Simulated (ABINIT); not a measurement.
# Al₂Au: phonon calculation (part 1 of 2)

- system: Al₂Au (Fm-3m, 3 atoms in the cell)
- method: Kohn-Sham DFT of a periodic cell, LDA, HGH LDA semicore, no spin polarisation (ABINIT 10.8.3)

The structure derives from an entry of the Crystallography Open Database.

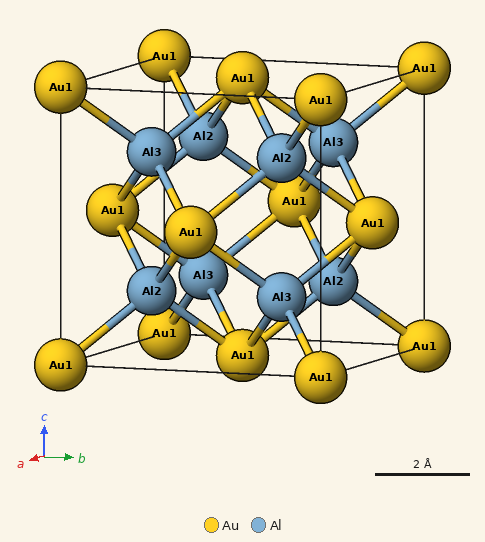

*The structure as given in the input (ball-and-stick view of the cell 4 times as large as that of the calculation, set on its symmetry axes, seen slightly off an axis; atoms are numbered from 1 in the order of the input). An atom can appear more than once, as a periodic image.*

Near neighbours in the periodic cell (some may lie outside the picture): Au has 8 Al at 2.60 Å; Al has 4 Au at 2.60 Å.

**The input**
```
ndtset 2

pp_dirpath "./"
pseudos "Au_sc.hgh, Al.hgh"

acell 8.0174289438 8.0174289438 8.0174289438
rprim
     0.0000000000     0.7071067812     0.7071067812
     0.7071067812     0.0000000000     0.7071067812
     0.7071067812     0.7071067812     0.0000000000
ntypat 2
znucl 79 13
natom 3
typat 1 2 2
xred
            0.0            0.0            0.0
            3/4            3/4            3/4
            1/4            1/4            1/4

ecut 734.707429 eV

ngkpt 10 10 10
nshiftk 1
shiftk 0.0 0.0 0.0

ixc 7

nband 17
occopt 6
tsmear 0.1 eV

nstep 80

prteig 0
prtebands 0
prtwf 0
prtden 0
prtpot 0

kptopt1 1
tolvrs1 1.0e-15
prtwf1 1
tolwfr1 1.0e-14
nbdbuf1 4
nline1 6

rfphon2 1
rfatpol2 1 3
rfdir2 1 1 1
getwfk2 1
kptopt2 2
nqpt2 1
qpt2 0.0 0.0 0.0
tolvrs2 1.0e-8
```

**File mrgddb.in**
```
merged_DDB
Al2Au
2
runo_DS1_DDB
runo_DS2_DDB
```

**File anaddb.abi**
```
ddb_filepath "merged_DDB"
output_file "anaddb.abo"
outdata_prefix "ana"
asr 1
chneut 0
dipdip 0
dieflag 0
enunit 0
eivec 1
nph1l 1
qph1l 0.0 0.0 0.0 1.0
```

Hardware: 1 thread of Arm Neoverse V1, 112 GiB of memory available, shared host.

Run as:
```bash
abinit run.abi > log 2>&1
mrgddb < mrgddb.in > mrgddb.log 2>&1
anaddb anaddb.abi > anaddb.log 2>&1
```

**Output**
```
.Version 10.8.3 of ABINIT
 DATASET    1 : space group Fm -3 m (#225); Bravais cF (face-center cubic)
================================================================================
 Values of the parameters that define the memory need for DATASET  1.
     intxc =       0    ionmov =       0      iscf =       7    lmnmax =       6
     lnmax =       6     mgfft =      40  mpssoang =       3    mqgrid =    3001
     natom =       3  nloc_mem =       1    nspden =       1   nspinor =       1
    nsppol =       1      nsym =      48    n1xccc =       0    ntypat =       2
    occopt =       6   xclevel =       1
       mpw =        2459          nfft =       64000          nkpt =          47
================================================================================
================================================================================

 DATASET    2 : space group Fm -3 m (#225); Bravais cF (face-center cubic)
================================================================================
 Values of the parameters that define the memory need for DATASET  2 (RF).
     intxc =       0      iscf =       7    lmnmax =       6     lnmax =       6
     mgfft =      40  mpssoang =       3    mqgrid =    3001     natom =       3
  nloc_mem =       1    nspden =       1   nspinor =       1    nsppol =       1
      nsym =      48    n1xccc =       0    ntypat =       2    occopt =       6
   xclevel =       1
      nfft =       64000          nkpt =         504
================================================================================
================================================================================

--------------------------------------------------------------------------------
------------- Echo of variables that govern the present computation ------------
--------------------------------------------------------------------------------
 -outvars: echo values of preprocessed input variables --------
            acell      8.0174289438E+00  8.0174289438E+00  8.0174289438E+00 Bohr
              amu      1.96966540E+02  2.69815390E+01
             ecut      2.70000000E+01 Hartree
           getwfk1          0
           getwfk2          1
                       outvar_i_n : Printing only first  50 k-points.
              ixc           7
           jdtset        1    2
                       outvar_i_n : Printing only first  50 k-points.
           kptopt1          1
           kptopt2          2
         kptrlatt       10    0    0      0   10    0      0    0   10
          kptrlen      8.01742894E+01
            natom           3
            nband1         17
            nband2         17
           nbdbuf1          4
           nbdbuf2          2
           ndtset           2
            ngfft          40      40      40
             nkpt1         47
             nkpt2        504
            nline1          6
            nline2          4
             nqpt1          0
             nqpt2          1
            nstep          80
             nsym          48
           ntypat           2
                       prtocc : prtvol=0, do not print more k-points.
           occopt           6
        optdriver1          0
        optdriver2          1
           prtden           0
        prtebands           0
           prteig           0
            prtwf1          1
            prtwf2          0
           rfphon1          0
           rfphon2          1
            rprim      0.0000000000E+00  7.0710678120E-01  7.0710678120E-01
                       7.0710678120E-01  0.0000000000E+00  7.0710678120E-01
                       7.0710678120E-01  7.0710678120E-01  0.0000000000E+00
          spgroup         225
           tolvrs1     1.00000000E-15
           tolvrs2     1.00000000E-08
           tolwfr1     1.00000000E-14
           tolwfr2     0.00000000E+00
           tsmear      3.67493222E-03 Hartree
            typat      1  2  2
                       outvars : Printing only first  50 k-points.
           xangst      0.0000000000E+00  0.0000000000E+00  0.0000000000E+00
                       4.4999999970E+00  4.4999999970E+00  4.4999999970E+00
                       1.4999999990E+00  1.4999999990E+00  1.4999999990E+00
            xcart      0.0000000000E+00  0.0000000000E+00  0.0000000000E+00
                       8.5037675609E+00  8.5037675609E+00  8.5037675609E+00
                       2.8345891870E+00  2.8345891870E+00  2.8345891870E+00
             xred      0.0000000000E+00  0.0000000000E+00  0.0000000000E+00
                       7.5000000000E-01  7.5000000000E-01  7.5000000000E-01
                       2.5000000000E-01  2.5000000000E-01  2.5000000000E-01
            znucl       79.00000   13.00000

================================================================================

 chkinp: Checking input parameters for consistency, jdtset=   1.

 chkinp: Checking input parameters for consistency, jdtset=   2.

================================================================================
== DATASET  1 ==================================================================

--- !DatasetInfo
iteration_state: {dtset: 1, }
dimensions: {natom: 3, nkpt: 47, mband: 17, nsppol: 1, nspinor: 1, nspden: 1, mpw: 2459, }
cutoff_energies: {ecut:  27.0, pawecutdg:  -1.0, }
electrons: {nelect:   1.70000000E+01, charge:   0.00000000E+00, occopt:   6.00000000E+00, tsmear:   3.67493222E-03, }
meta: {optdriver: 0, ionmov: 0, optcell: 0, iscf: 7, paral_kgb: 0, }
...

 Exchange-correlation functional for the present dataset will be:
  LDA: Perdew-Wang 92 LSD fit to Ceperley-Alder data - ixc=7
  J.P.Perdew and Y.Wang, PRB 45, 13244 (1992)

 Real(R)+Recip(G) space primitive vectors, cartesian coordinates (Bohr,Bohr^-1):
 R(1)=  0.0000000  5.6691784  5.6691784  G(1)= -0.0881962  0.0881962  0.0881962
 R(2)=  5.6691784  0.0000000  5.6691784  G(2)=  0.0881962 -0.0881962  0.0881962
 R(3)=  5.6691784  5.6691784  0.0000000  G(3)=  0.0881962  0.0881962 -0.0881962
 Unit cell volume ucvol=  3.6441006E+02 bohr^3
 Angles (23,13,12)=  6.00000000E+01  6.00000000E+01  6.00000000E+01 degrees

 getcut: wavevector=  0.0000  0.0000  0.0000  ngfft=  40  40  40
         ecut(hartree)=     27.000   => boxcut(ratio)=   2.13294

--- Pseudopotential description ------------------------------------------------
- pspini: atom type   1  psp file is ./Au_sc.hgh
  79.00000  11.00000     10605                znucl, zion, pspdat
    3    1    2    0      2001   0.00000      pspcod,pspxc,lmax,lloc,mmax,r2well

 pspatm : COMMENT -
  the projectors are not normalized,
  so that the KB energies are not consistent with
  definition in PRB44, 8503 (1991).
  However, this does not influence the results obtained hereafter.

- pspini: atom type   2  psp file is ./Al.hgh
  13.00000   3.00000     10605                znucl, zion, pspdat
    3    1    1    0      2001   0.00000      pspcod,pspxc,lmax,lloc,mmax,r2well

 pspatm : COMMENT -
  the projectors are not normalized,
  so that the KB energies are not consistent with
  definition in PRB44, 8503 (1991).
  However, this does not influence the results obtained hereafter.

   7.62549676E+02                                ecore*ucvol(ha*bohr**3)
--------------------------------------------------------------------------------

================================================================================

--- !BeginCycle
iteration_state: {dtset: 1, }
solver: {iscf: 7, nstep: 80, nline: 6, wfoptalg: 0, }
tolerances: {tolwfr: 1.00E-14, tolvrs: 1.00E-15, }
...

     iter   Etot(hartree)      deltaE(h)  residm     vres2
 ETOT  1  -36.964662906109    -3.696E+01 1.723E-02 3.303E+03
 ETOT  2  -37.196502036374    -2.318E-01 9.899E-05 1.463E+03
 ETOT  3  -37.539474712330    -3.430E-01 8.034E-03 1.070E+02
 ETOT  4  -37.559101006516    -1.963E-02 6.967E-04 8.845E+00
 ETOT  5  -37.560998295217    -1.897E-03 4.566E-05 8.701E-02
 ETOT  6  -37.561012811971    -1.452E-05 5.175E-07 4.450E-03
 ETOT  7  -37.561013592409    -7.804E-07 1.288E-08 1.487E-04
 ETOT  8  -37.561013627661    -3.525E-08 5.046E-10 1.556E-06
 ETOT  9  -37.561013627938    -2.765E-10 5.294E-12 1.630E-08
 ETOT 10  -37.561013627941    -3.382E-12 7.142E-14 7.656E-12
 ETOT 11  -37.561013627942    -4.121E-13 9.533E-15 7.523E-13
 ETOT 12  -37.561013627941     1.350E-13 9.561E-15 5.941E-14
 ETOT 13  -37.561013627941     6.182E-13 9.555E-15 7.819E-16

 At SCF step   13  max residual=  9.56E-15 < tolwfr=  1.00E-14 AND vres2   =  7.82E-16 < tolvrs=  1.00E-15 =>converged.

 Cartesian components of stress tensor (hartree/bohr^3)
  sigma(1 1)=  8.03431075E-05  sigma(3 2)=  0.00000000E+00
  sigma(2 2)=  8.03431075E-05  sigma(3 1)=  0.00000000E+00
  sigma(3 3)=  8.03431075E-05  sigma(2 1)=  0.00000000E+00

--- !ResultsGS
iteration_state: {dtset: 1, }
comment   : Summary of ground state results
lattice_vectors:
- [  0.0000000,   5.6691784,   5.6691784, ]
- [  5.6691784,   0.0000000,   5.6691784, ]
- [  5.6691784,   5.6691784,   0.0000000, ]
lattice_lengths: [   8.01743,    8.01743,    8.01743, ]
lattice_angles: [ 60.000,  60.000,  60.000, ] # degrees, (23, 13, 12)
lattice_volume:   3.6441006E+02
convergence: {deltae:  6.182E-13, res2:  7.819E-16, residm:  9.555E-15, diffor: null, }
etotal    :  -3.75610136E+01
entropy   :   0.00000000E+00
fermie    :   2.29235727E-01
cartesian_stress_tensor: # hartree/bohr^3
- [  8.03431075E-05,   0.00000000E+00,   0.00000000E+00, ]
- [  0.00000000E+00,   8.03431075E-05,   0.00000000E+00, ]
- [  0.00000000E+00,   0.00000000E+00,   8.03431075E-05, ]
pressure_GPa:  -2.3638E+00
xred      :
- [  0.0000E+00,   0.0000E+00,   0.0000E+00, Au]
- [  7.5000E-01,   7.5000E-01,   7.5000E-01, Al]
- [  2.5000E-01,   2.5000E-01,   2.5000E-01, Al]
cartesian_forces: # hartree/bohr
- [ -0.00000000E+00,  -0.00000000E+00,  -0.00000000E+00, ]
- [ -0.00000000E+00,  -0.00000000E+00,  -0.00000000E+00, ]
- [ -0.00000000E+00,  -0.00000000E+00,  -0.00000000E+00, ]
force_length_stats: {min:   0.00000000E+00, max:   0.00000000E+00, mean:   0.00000000E+00, }
...

 Integrated electronic density in atomic spheres:
 ------------------------------------------------
 Atom  Sphere_radius  Integrated_density
    1        2.00000          7.68297047
    2        2.00000          0.88367739
    3        2.00000          0.88367739
================================================================================

 ----iterations are completed or convergence reached----

 Mean square residual over all n,k,spin=   37.269E-17; max=  95.554E-16
 reduced coordinates (array xred) for    3 atoms
       0.000000000000      0.000000000000      0.000000000000
       0.750000000000      0.750000000000      0.750000000000
       0.250000000000      0.250000000000      0.250000000000
 rms dE/dt=  0.0000E+00; max dE/dt=  0.0000E+00; dE/dt below (all hartree)
    1       0.000000000000      0.000000000000      0.000000000000
    2       0.000000000000      0.000000000000      0.000000000000
    3       0.000000000000      0.000000000000      0.000000000000
```
